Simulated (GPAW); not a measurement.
# Cost against accuracy in the optics of BaTiO3, part 2 of 2

How far do the settings move the optical read-outs of BaTiO3? The cell comes from an older database entry, whose edges can differ from later determinations, mostly by under a per cent.

GPAW 26.7.0; DFT, PBE, plane-wave PAW (GPAW data sets), scalar-relativistic, RPA, optical limit.

So far. Step 6 (Scissors of 0.75 eV): ε∞ goes from 5.81 to 5.28 and the main peak goes from 4.09 to 4.84 eV, at about the same cost with the bands' step included (this step alone took 31 s, against 31 s).

The database entry behind the starting cell differs from later determinations by our own check (c/a about 0.6 % short), so it need not match the best structure at ambient conditions.

## Step 7: Scissors of 1 eV (continued)

The Im ε, E ∥ x has structure finer than the step of the table below, so its rows give means over 1 eV, whole bins alone (the curve runs from 0 to 14.0 eV). Peaks (eV: height): base run 4.1: 7.53, 7.2: 4.81, 9.0: 4.58; scissors of 1 eV 5.1: 7.57, 8.2: 4.81, 10.0: 4.58.

The runs together, line E ∥ x. Im ε, E ∥ x against photon energy; means over each step:

```csv
photon energy (eV),base run,scissors of 1 eV
1,0.0649,0.0285
2,0.522,0.0811
3,3.23,0.533
4,6.25,3.24
5,3.81,6.27
6,2.93,3.83
7,4.11,2.93
8,3.82,4.12
9,4.26,3.83
10,3.71,4.26
11,2.82,3.72
12,1.82,2.83
13,0.924,1.83
```

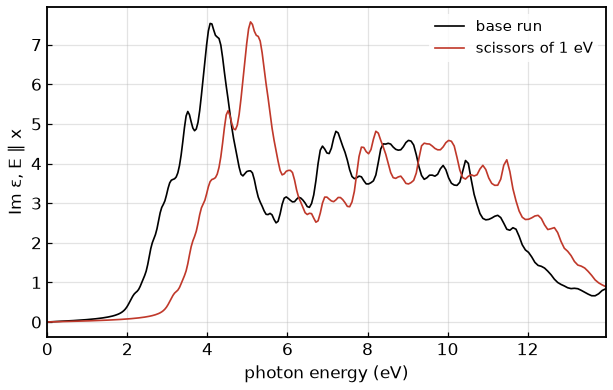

Im ε, E ∥ x, plotted against photon energy.

ε∞ goes from 5.81 to 5.13 and the main peak goes from 4.09 to 5.09 eV, at about the same cost with the bands' step included (this step alone took 31 s, against 31 s).

## Step 8: Scissors of 1.5 eV

File df.py:

```python
from gpaw.response.df import DielectricFunction

df = DielectricFunction('full.gpw', frequencies={'type': 'nonlinear', 'domega0': 0.03, 'omega2': 8},
                        ecut=70,
                        eta=0.12,
                        nbands=56,
                        eshift=1.5,
                        txt='df.txt')
for direction in ['x', 'z']:
    df.get_dielectric_function(xc='RPA', direction=direction, filename=f'df_{direction}.csv')
```

Launch:

```sh
OMP_NUM_THREADS=1 python df.py
```

The program printed:

```text
Using integrator: PointIntegrator
NonLinearFrequencyDescriptor(from 0.000 to 90.926 eV, 532 points)
Nonperiodic BCs:  [False False False]
Using integrator: PointIntegrator
NonLinearFrequencyDescriptor(from 0.000 to 90.926 eV, 532 points)
Nonperiodic BCs:  [False False False]

Calculating chi0 body with:
    Ground state adapter containing:
    Number of spins: 1
    Number of kpoints: 512
    Number of irreducible kpoints: 75
    Number of completely occupied states: 20
    Number of partially occupied states: 20

    Linear response parametrization:
    q_c: [0.0, 0.0, 0.0]
[...]
Calculating chi0 optical extensions with:
    Ground state adapter containing:
    Number of spins: 1
    Number of kpoints: 512
    Number of irreducible kpoints: 75
    Number of completely occupied states: 20
    Number of partially occupied states: 20

    Linear response parametrization:
    Number of frequency points: 532
    Planewave cutoff: 70.0
    Number of bands: 56
    Number of planewaves: 81
    Broadening (eta): 0.12
Integrating chi0 head and wings.

Symmetries of q_c:
    Direct symmetries (Uq -> q): 8
    Indirect symmetries (TUq -> q): 8
In total 16 allowed symmetries.

75 groups of equivalent kpoints. 85.3515625% reduction.

Integral kind: spectral function wings
```

It took 32 s on 1 thread of Arm Neoverse V2, shared host; peak memory 0.47 GiB.

Read-outs, printed or worked out from the files:

| Property | Result |
| --- | --- |
| electronic dielectric constant ε∞, mean over x, y and z (by symmetry where fewer were run) | 4.868 |
| main peak of Im epsilon, first axis | 5.589 eV |

The Im ε, E ∥ x has structure finer than the step of the table below, so its rows give means over 1 eV, whole bins alone (the curve runs from 0 to 14.0 eV). Peaks (eV: height): base run 4.1: 7.53, 7.2: 4.81, 9.0: 4.58; scissors of 1.5 eV 5.6: 7.54, 8.7: 4.81, 10.5: 4.58.

The runs together, line E ∥ x. Im ε, E ∥ x against photon energy; means over each step:

```csv
photon energy (eV),base run,scissors of 1.5 eV
1,0.0649,0.0209
2,0.522,0.0536
3,3.23,0.166
4,6.25,1.64
5,3.81,4.79
6,2.93,5.69
7,4.11,3.05
8,3.82,3.41
9,4.26,4.08
10,3.71,4.21
11,2.82,3.93
12,1.82,3.36
13,0.924,2.37
```

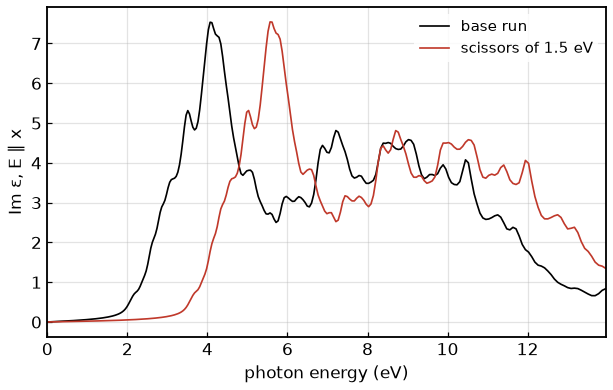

Im ε, E ∥ x against photon energy.

ε∞ goes from 5.81 to 4.87 and the main peak goes from 4.09 to 5.59 eV, at about the same cost with the bands' step included (this step alone took 32 s, against 31 s).

## Step 9: Runs side by side

Times include the step that made the bands; memory is that of the last step alone.

Times are for 1 thread of Arm Neoverse V2, shared host. The series side by side:

```csv
no.,run,"electronic dielectric constant ε∞, mean over x, y and z (by symmetry where fewer were run)","main peak of Im epsilon, first axis (eV)",time,memory (GiB)
1,"dielectric function, RPA",5.815,4.087,3.6 min,0.46
2,scissors of 0.25 eV,5.617,4.340,3.5 min,0.47
3,scissors of 0.5 eV,5.439,4.589,3.6 min,0.47
4,scissors of 0.75 eV,5.277,4.841,3.5 min,0.47
5,scissors of 1 eV,5.129,5.088,3.6 min,0.47
6,scissors of 1.5 eV,4.868,5.589,3.6 min,0.47
```

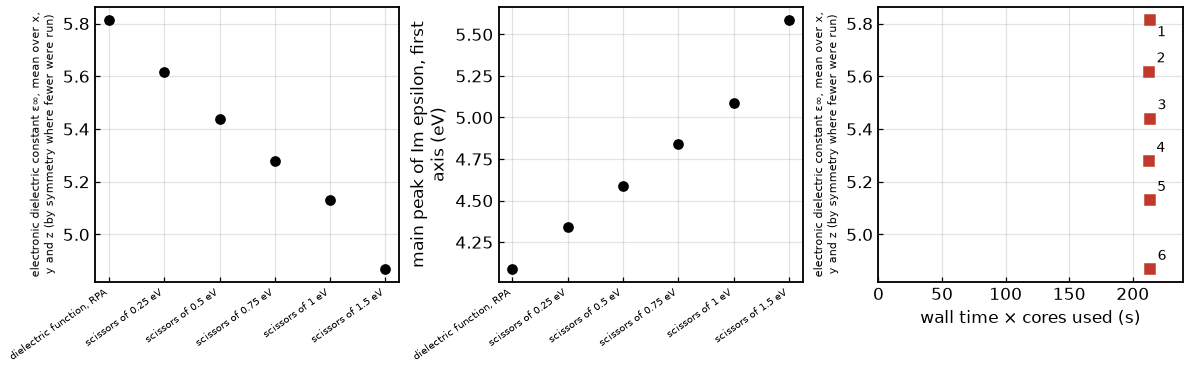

The series as plots; the last panel sets the first result against cost, with the runs numbered as in the table.

## Step 10: Outcome

```yaml
electronic_dielectric_constant_eps_infinity_mean_over_x_y_and_z_by_symmetry_where_fewer_were_run_rpa: 5.81
main_peak_of_im_epsilon_first_axis: 4.09 eV
```

In words: ε∞ moves most in “scissors of 1.5 eV” (-16 %), “scissors of 1 eV” (-12 %) and “scissors of 0.75 eV” (-9 %). On the mesh the gap is 1.81 eV and the least direct gap 2.08 eV, so on this mesh the band edges lie at different points. Across the runs of step 9 the electronic dielectric constant ε∞, mean over x, y and z (by symmetry where fewer were run) runs from 4.87 (scissors of 1.5 eV) to 5.81 (dielectric function, RPA). Excitons and phonon-assisted transitions are missing; PBE gaps are as a rule too small, which pulls the onset down and ε∞ up. Spin-orbit coupling is left out although heavy atoms are present. The sum runs over mesh points, so small or evenly spaced maxima can still be ripples of the mesh. In this version of GPAW the matrix elements of the optical limit are incomplete, which can lower ε − 1 by up to a tenth where first-row anions or d states rule, and shift it by more in d metals.

[Machine, clock and banner lines and Python warnings are left out of the logs.]

[Logs are printed without paths, hosts, clocks, repeated set-up lines and the standing remarks that a program may print on its own settings, such as how far it seeks lower states.]

[Hosts, paths, dates, database ids (printed as entryN), source tags and the programs' standing remarks are cut or masked in the printed files.]
